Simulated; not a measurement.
# AlP (F-43m) under uniaxial strain along [110], part 2 of 3

Aim: how do the optical modes of AlP (F-43m) shift and split under this strain?

DFT LDA, scalar-relativistic, plane waves, PAW; PAW set soft_1.

So far. Step 3 (Tight relaxation): The forces vanish by symmetry and the pressure is -0.004 GPa, within the tolerances set. The cell now holds 20.06 Å³/atom.

The database entry behind the starting cell differs from later determinations by our own check (0.1 to 0.3 % short, probably kX units), so it need not match the best structure at ambient conditions.

## 4. Modes at rest

The modes at rest are the reference of the series, and the response to a field gives the dielectric tensor and the Born charges.

Contents of input.yaml:

```yaml
crystal:
  lattice:
    - [0.0, 2.7169490149, 2.7169490149]
    - [2.7169490149, 0.0, 2.7169490149]
    - [2.7169490149, 2.7169490149, 0.0]
  atoms:
    - { symbol: Al, position: [0.0, 0.0, 0.0] }
    - { symbol: P, position: [0.75, 0.75, 0.75] }
kpoints:
  mp_grid: { grid: [12, 12, 12] }
hamiltonian:
  xc: lda
  pseudopotentials: { kind: paw, paw: { folder: soft_1 }, xc_functional: pbe }
scf:
  occupations: { method: fixed }
output:
  eigenvalues: true
phonons:
  method: dfpt
  dielectric: true
  rigid_motions: translations
```

Run with:

```sh
> dft run input.yaml --threads 4 --pin off --max-ram 10240MiB --backend cpu --events-out ev --progress --plain --runs-dir out
```

Numbers of over 12 decimals in the logs are rounded to 6 here.

What it wrote:

```text
[...]
Crystal: 2 atoms, lattice volume = 40.112 Å³
Basis set: ecut = 420 eV, 749 PW (Γ), exchange–correlation on 54×54×54 points (8 copies of the dense FFT grid, shifted against one another)
Bands: 8, of which v1, the nominal top of the filled ones, is band 4 counted from 1 (3 counted from 0)
Symmetry: 24 space group operations
k-points: 280 of 1728 (irreducible under 4 space group operations, time reversal used)
[...]
SCF iter   1: F=—  HF=-1240.425855 eV  |F-HF|=—  |Δ(HF+E_count)|=         —  Δρ=4.52e-2  dr2=1.07e0  ethr=3.10e-3  ⟨swp⟩=5.4  Hψ=16645  notcnv=0  defer=525
[...]
SCF iter   8: F=-1240.041252 eV  HF=-1240.041252 eV  |F-HF|=2.05e-12  |Δ(HF+E_count)|=  2.15e-10  Δρ=9.62e-8  dr2=4.21e-12  ethr=1.25e-12  ⟨swp⟩=10.4  Hψ=18850  notcnv=0
SCF 1 converged in 8 iterations: F = -1240.041252 eV  dr2 = 4.21e-12
[...]
NSCF: frozen V_eff on 1 k-points
DFPT response loops at Γ: preconditioner auto → none (the input reference at scf.mixing.eps_inf says where Resta's filter doesn't serve); β = 0.50; Broyden in place of MSR1
── the response to a field inside a basis, on 12×12×12 k-points: an SCF that follows is theirs, and a resumed run solves both again ──
Bands: 5, of which v1, the nominal top of the filled ones, is band 4 counted from 1 (3 counted from 0)
k-points: 182 of 1728 (irreducible under 6 space group operations, time reversal used)
[...]
Eigensolver: Dense (182 Hₖ)
SCF iter   1: F=—  HF=-1240.040891 eV  |F-HF|=—  |Δ(HF+E_count)|=         —  Δρ=4.47e-5  dr2=1.19e-7  ethr=1.00e-1
[...]
SCF iter   2: F=-1240.040891 eV  HF=-1240.040891 eV  |F-HF|=4.08e-8  |Δ(HF+E_count)|=   1.20e-7  Δρ=2.26e-5  dr2=3.02e-8  ethr=1.49e-9
SCF 1 converged in 2 iterations: F = -1240.040891 eV  dr2 = 3.02e-8
[...]
SCF converged after 8 iterations
Free energy (F): -1240.041252 eV
[...]
Internal energy: -1240.041252 eV  (E = F + TS)
E sigma→0 (E₀):  -1240.041252 eV
Fermi energy:    4.991892 eV
[...]
--- Band table (eV; the first three rows and the last of 280) ---
[...]
--- Phonons (Γ-DFPT): 2 representative perturbations + reference, on 280 of 1728 k-points (Σ response iterations 6) ---
  k mesh reduced under 4 symmetry operations, with k and −k counted as one. Each operation leaves every solved perturbation unchanged. A smaller set is not considered because the run solves the response to a homogeneous field
  ASR residual: 2.632e-5 → 0.000e0 eV/Å²; symmetrization residual: 4.434e-7 eV/Å²
  ASR residual per site (eV/Å²): 2.23e-5 2.63e-5
  Γ frequencies (cm⁻¹): 0.00 0.00 0.00 440.13 440.13 440.13
  ε∞ (high-frequency dielectric tensor):
        8.331647     0.000000    -0.000000
        0.000000     8.331647     0.000000
       -0.000000     0.000000     8.331647
  ε⁰ (static dielectric tensor: ions relaxed, cell fixed):
       10.491210     0.000000    -0.000000
        0.000000    10.491210     0.000000
       -0.000000     0.000000    10.491210
  ε⁰ − ε∞ (ionic part):
        2.159563     0.000000    -0.000000
        0.000000     2.159563     0.000000
       -0.000000     0.000000     2.159563
  softest optical mode at Γ: 440.13 cm⁻¹; the repairs (sum rule, projections) moved no ω² at Γ by more than (0.51 cm⁻¹)²
  Born effective charges Z* (e; rows j = field, columns β = displacement):
    site 0:
         2.21753    0.00000   -0.00000
        -0.00000    2.21753    0.00000
        -0.00000    0.00000    2.21753
    site 1:
        -2.21753   -0.00000    0.00000
         0.00000   -2.21753   -0.00000
         0.00000   -0.00000   -2.21753
  Z* charge neutrality: 3.842e-4 e pre-enforcement
  solved inside a basis spanned on kpoints, on 12×12×12 k-points, its susceptibility summed on 16×16×16: ε∞ is read to err by 2.3e-2, Z* by 7.4e-3 e (field_mesh: kpoints solves on kpoints); Z* is corrected for what the basis lacks
  optical modes at Γ without the LO–TO term, one row a degenerate level:
      ω (cm⁻¹)  modes    IR ((D/Å)²/amu)
        440.13      3            23.6024
  optical modes at Γ + LO–TO along q̂ = [1.0000, 0.0000, 0.0000]:
      ω (cm⁻¹)  modes    IR ((D/Å)²/amu)
        440.13      2            15.7349
        493.88      1             7.8675
  optical modes at Γ + LO–TO along q̂ = [0.0000, 1.0000, 0.0000]:
      ω (cm⁻¹)  modes    IR ((D/Å)²/amu)
        440.13      2            15.7349
        493.88      1             7.8675
  optical modes at Γ + LO–TO along q̂ = [0.0000, 0.0000, 1.0000]:
      ω (cm⁻¹)  modes    IR ((D/Å)²/amu)
        440.13      2            15.7349
        493.88      1             7.8675
```

Elapsed: 16 s, on 4 threads of Arm Neoverse V2, shared host; peak memory 0.54 GiB.

Numbers from this step:

```yaml
sum_rule_residual_before_enforcement: 2.63e-5 eV/Å²
miss_of_the_charge_sum_rule: 3.84e-4 e
estimated_error_of_the_dielectric_tensor: 0.02329
estimated_error_of_the_born_charges: 0.007389 e
point_group: -43m
highest_optical_mode_at_the_zone_centre_no_lo_to_term: 440.1 cm⁻¹
lowest_optical_zone_centre_mode: 440.1 cm⁻¹
mean_high_frequency_dielectric_constant: 8.332
largest_born_charge_third_of_the_trace: 2.217 e
mean_static_dielectric_constant: 10.49
top_of_the_zone_centre_spectrum_with_the_field: 493.9 cm⁻¹
```

Without the LO-TO term. Patterns of degenerate modes are one choice out of their space. Modes at Γ, with each element's share of the kinetic energy:

```csv
mode,frequency (cm⁻¹),symmetry,Al %,P %
1,0.0,acoustic,47,53
2,0.0,acoustic,47,53
3,0.0,acoustic,47,53
4,440.1,T2,53,47
5,440.1,T2,53,47
6,440.1,T2,53,47
```

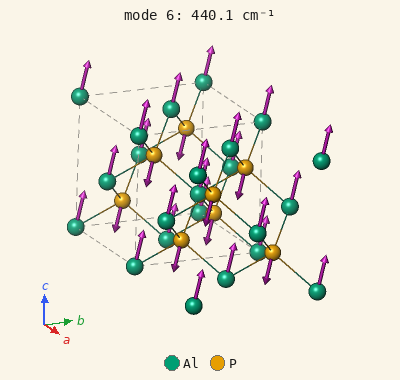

Displacement patterns of mode 6 at Γ; arrows are exaggerated. Bonds to atoms that aren't drawn are left out. 2×1×1 conventional cells are drawn. Some periodic images of atoms are drawn too.

Optical modes at the zone centre, without and with the macroscopic field of the longitudinal modes; each column is sorted by frequency, so a row need not hold one and the same mode. Modes with and without the field, by row:

```csv
rank among optical modes,no field (cm⁻¹),"q along (1, 0, 0) (cm⁻¹)"
1,440.1,440.1
2,440.1,440.1
3,440.1,493.9
```

Born charge (rows field, columns displacement) (e), principal values of the symmetric part by kind of site:

```csv
atom,atoms with these values,low,middle,high,mean
Al1,1,2.22,2.22,2.22,2.22
P2,1,-2.22,-2.22,-2.22,-2.22
```

In full for P2:

```
-2.22  0.00  0.00
 0.00 -2.22  0.00
 0.00  0.00 -2.22
```

High-frequency dielectric tensor:

```
8.33 0.00 0.00
0.00 8.33 0.00
0.00 0.00 8.33
```

Static dielectric tensor (ions relaxed, fixed cell):

```
10.49  0.00  0.00
 0.00 10.49  0.00
 0.00  0.00 10.49
```

Transverse modes. Infrared lines, with heights relative to the strongest:

```csv
position (cm⁻¹),label,relative intensity
440,T2,100
```

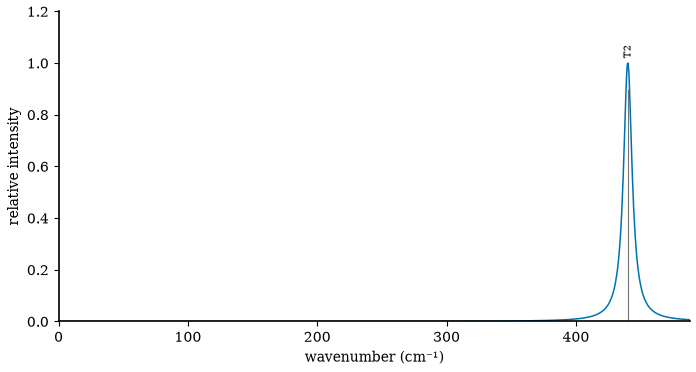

The infrared spectrum, broadened with Lorentzians of width 8 cm⁻¹; bars mark the lines.

Before it was imposed, the acoustic sum rule was missed by 2.6e-5 eV/Å² and the charge sum rule by 3.8e-4 e. Small misses are needed for a sound result but don't prove that mesh and cutoff are converged. The lowest optical mode is real, 440 cm⁻¹.

## 5. A member of the series: uniaxial strain of +4 % along [110]

The cell takes a uniaxial strain of +4 % along [110]. The strained length and the angles are held, while the rest of the cell and the atoms relax.

Contents of input.yaml:

```yaml
crystal:
  lattice:
    - [0.0551650728, 2.7704619027, 2.6739804774]
    - [2.7704619027, 0.0551650728, 2.6739804774]
    - [2.8256269753, 2.8256269753, -2.0e-10]
  atoms:
    - { symbol: Al, position: [-0.0023392573, -0.0023392573, 0.0023392573] }
    - { symbol: P, position: [0.7523392573, 0.7523392573, 0.7476607427] }
  conventional_axes: [[0, 0, 1], [1, -1, 0], [1, 1, -1]]
kpoints:
  mp_grid: { grid: [12, 12, 12] }
hamiltonian:
  xc: lda
  pseudopotentials: { kind: paw, paw: { folder: soft_1 }, xc_functional: pbe }
scf:
  occupations: { method: gaussian, width: 0.02 }
output:
  forces: true
  stress: true
  eigenvalues: true
relax:
  adjacent_minimum: "off"
  f_tol: 0.001
  max_steps: 60
  cell: { stress_tol: 0.01, fix: [a, angles] }
```

What it wrote:

```text
[...]
Crystal: 2 atoms, lattice volume = 41.032 Å³
Basis set: ecut = 420 eV, 805 PW (Γ)
Bands: 8, of which v1, the nominal top of the filled ones, is band 4 counted from 1 (3 counted from 0)
Symmetry: 4 space group operations
[...]
k-points: 280 of 1728 (time reversal used)
[...]
--- Band table (eV; the first three rows and the last of 280) ---
[...]
--- Relaxed structure (3 steps of the walk, 3 accepted, 1 SCFs on fresh bases) ---
[...]
cell:  # Å, volume = 40.7966 Å³
    - [0.055295, 2.770332, 2.658910]
    - [2.770332, 0.055295, 2.658910]
    - [2.8256269753, 2.8256269753, -2.056712299728562e-10]
  atoms:
    - { symbol: Al, position: [-0.00310651, -0.00310651, 0.00310651] }
    - { symbol: P, position: [0.753107, 0.753107, 0.746893] }
[key lines of the parts left out:]
SCF converged after 5 iterations
Free energy (F): -1240.017589 eV
Fermi energy:    5.502615 eV
P = ⅓ Tr σ = -1.5546 GPa (-15.546 kbar)
```

Elapsed: 9.9 s, on 4 threads; peak memory 0.45 GiB.

Relaxation path:

```csv
step,energy less that of the first step (eV),largest force component (eV/Å),pressure (GPa),volume (Å³)
1,0.0000,0.0700,-1.98,41.03
2,-0.0007,0.0254,-1.64,40.85
3,-0.0008,0.0006,-1.55,40.80
4*,-0.0007,0.0006,-1.55,40.80
```

Relaxation steps marked * repeat the geometry before them on a plane-wave basis chosen anew for their cell, so energy and pressure can jump there.

Forces are held to the 4 operations that the run works with; a distortion that breaks them can't arise in this run.

```csv
"conventional cell, symmetrised",before,after,change
a (Å),3.840,3.840,-0.0 %
b (Å),3.996,3.996,-0.0 %
c (Å),5.348,5.318,-0.6 %
volume (Å³/atom),20.52,20.40,-0.6 %
```

Final coordinates:

```
Al P
1.0
     0.05529    2.77033    2.65891
     2.77033    0.05529    2.65891
     2.82563    2.82563    0.00000
Al P
1 1
Direct
  0.99689 0.99689 0.00311
  0.75311 0.75311 0.74689
```

Numbers from this step:

```
pressure          : -1.555 GPa
gap on the k-mesh : 1.116 eV
volume per atom   : 20.40 Å³
```

The largest force component left is 0.61 meV/Å.

## 6. Modes of this member: uniaxial strain of +4 % along [110]

The zone-centre modes follow for uniaxial strain of +4 % along [110].

input.yaml, the sections that differ from step 5:

```yaml
crystal:
  lattice:
    - [0.0552945854, 2.7703323901, 2.6589102771]
    - [2.7703323901, 0.0552945854, 2.6589102771]
    - [2.8256269753, 2.8256269753, -2.0e-10]
  atoms:
    - { symbol: Al, position: [-0.0031065135, -0.0031065135, 0.0031065135] }
    - { symbol: P, position: [0.7531065135, 0.7531065135, 0.7468934865] }
scf:
  occupations: { method: fixed }
output:
  eigenvalues: true
phonons:
  method: dfpt
# kpoints, hamiltonian: as in step 5
# relax: removed
```

What it wrote:

```text
zone centre: on kpoints.mp_grid the ground state, and the responses unless they are solved on pairs of k-points, stand on 476 of the mesh's 1728 k-points, reduced under 2 symmetry operations, with k and −k counted as one. Each operation leaves every solved displacement unchanged or reverses it
[...]
Crystal: 2 atoms, lattice volume = 40.797 Å³
Basis set: ecut = 420 eV, 797 PW (Γ), exchange–correlation on 54×54×54 points (8 copies of the dense FFT grid, shifted against one another)
Bands: 8, of which v1, the nominal top of the filled ones, is band 4 counted from 1 (3 counted from 0)
Symmetry: 4 space group operations
k-points: 476 of 1728 (irreducible under 2 space group operations, time reversal used)
[...]
SCF iter   1: F=—  HF=-1240.393763 eV  |F-HF|=—  |Δ(HF+E_count)|=         —  Δρ=4.44e-2  dr2=1.06e0  ethr=3.10e-3  ⟨swp⟩=5.4  Hψ=28193  notcnv=0  defer=935
[...]
SCF iter   8: F=-1240.017589 eV  HF=-1240.017589 eV  |F-HF|=1.36e-12  |Δ(HF+E_count)|=  2.03e-10  Δρ=1.97e-7  dr2=1.07e-11  ethr=1.25e-12  ⟨swp⟩=9.7  Hψ=30245  notcnv=0
SCF 1 converged in 8 iterations: F = -1240.017589 eV  dr2 = 1.07e-11
[...]
SCF converged after 8 iterations
Free energy (F): -1240.017589 eV
[...]
Internal energy: -1240.017589 eV  (E = F + TS)
E sigma→0 (E₀):  -1240.017589 eV
Fermi energy:    4.944862 eV
[...]
--- Band table (eV; the first three rows and the last of 476) ---
[...]
ASR residual: 5.606e-5 → 0.000e0 eV/Å²; symmetrization residual: 4.541e-7 eV/Å²
  ASR residual per site (eV/Å²): 5.61e-5 4.99e-5
  Γ frequencies (cm⁻¹): 0.00 0.00 0.00 423.96 426.45 437.99
  non-analytic LO–TO correction: not included (Born effective charges unavailable; polar crystals: no LO–TO splitting at Γ)
```

Run time: 13 s. Hardware: 4 threads; peak memory 0.67 GiB; 50 s of CPU time.

This step gave:

| Property | Result |
| --- | --- |
| sum-rule residual before enforcement | 5.61e-5 eV/Å² |
| point group | mm2 |
| highest optical mode at the zone centre (no LO-TO term) | 438.0 cm⁻¹ |
| lowest optical zone-centre mode | 424.0 cm⁻¹ |

Without the LO-TO term. Patterns of degenerate modes are one choice out of their space. Modes at Γ, with each element's share of the kinetic energy:

```csv
mode,frequency (cm⁻¹),symmetry,Al %,P %
1,0.0,acoustic,47,53
2,0.0,acoustic,47,53
3,0.0,acoustic,47,53
4,424.0,B2,53,47
5,426.4,A1,53,47
6,438.0,B1,53,47
```

Without the LO-TO term the lowest optical mode is real, 424 cm⁻¹, and the highest lies at 438.0 cm⁻¹.

## 7. A member of the series: uniaxial strain of -4 % along [110]

The cell takes a uniaxial strain of -4 % along [110]. The strained length and the angles are held, while the rest of the cell and the atoms relax.

Contents of input.yaml:

```yaml
crystal:
  lattice:
    - [-0.0556824028, 2.6639534572, 2.7564551752]
    - [2.6639534572, -0.0556824028, 2.7564551752]
    - [2.6082710544, 2.6082710544, 0.0]
  atoms:
    - { symbol: Al, position: [0.0024072109, 0.0024072109, -0.0024072109] }
    - { symbol: P, position: [0.7475927891, 0.7475927891, 0.7524072109] }
  conventional_axes: [[0, 0, 1], [1, -1, 0], [1, 1, -1]]
kpoints:
  mp_grid: { grid: [12, 12, 12] }
hamiltonian:
  xc: lda
  pseudopotentials: { kind: paw, paw: { folder: soft_1 }, xc_functional: pbe }
scf:
  occupations: { method: gaussian, width: 0.02 }
output:
  forces: true
  stress: true
  eigenvalues: true
relax:
  adjacent_minimum: "off"
  f_tol: 0.001
  max_steps: 60
  cell: { stress_tol: 0.01, fix: [a, angles] }
```

What it wrote:

```text
[...]
Crystal: 2 atoms, lattice volume = 39.106 Å³
Basis set: ecut = 420 eV, 769 PW (Γ)
Bands: 8, of which v1, the nominal top of the filled ones, is band 4 counted from 1 (3 counted from 0)
Symmetry: 4 space group operations
[...]
k-points: 280 of 1728 (time reversal used)
[...]
--- Band table (eV; the first three rows and the last of 280) ---
[...]
--- Relaxed structure (3 steps of the walk, 3 accepted, 1 SCFs on fresh bases) ---
[...]
cell:  # Å, volume = 39.2990 Å³
    - [-0.056248, 2.664519, 2.768904]
    - [2.664519, -0.056248, 2.768904]
    - [2.608271, 2.608271, 0.0]
  atoms:
    - { symbol: Al, position: [0.00322748, 0.00322748, -0.00322748] }
    - { symbol: P, position: [0.746773, 0.746773, 0.753227] }
[key lines of the parts left out:]
SCF converged after 6 iterations
Free energy (F): -1240.014216 eV
Fermi energy:    5.994024 eV
P = ⅓ Tr σ = 1.8238 GPa (18.238 kbar)
```

The job ended after 9.9 s (4 threads; peak memory 0.44 GiB; 38 s of CPU time).

[end of part 2 of 3]

[Logs are printed without paths, hosts, clocks, repeated set-up lines and the standing remarks that a program may print on its own settings, such as how far it seeks lower states.]

[Hosts, paths, dates, database ids (printed as entryN), source tags and the programs' standing remarks are cut or masked in the printed files.]
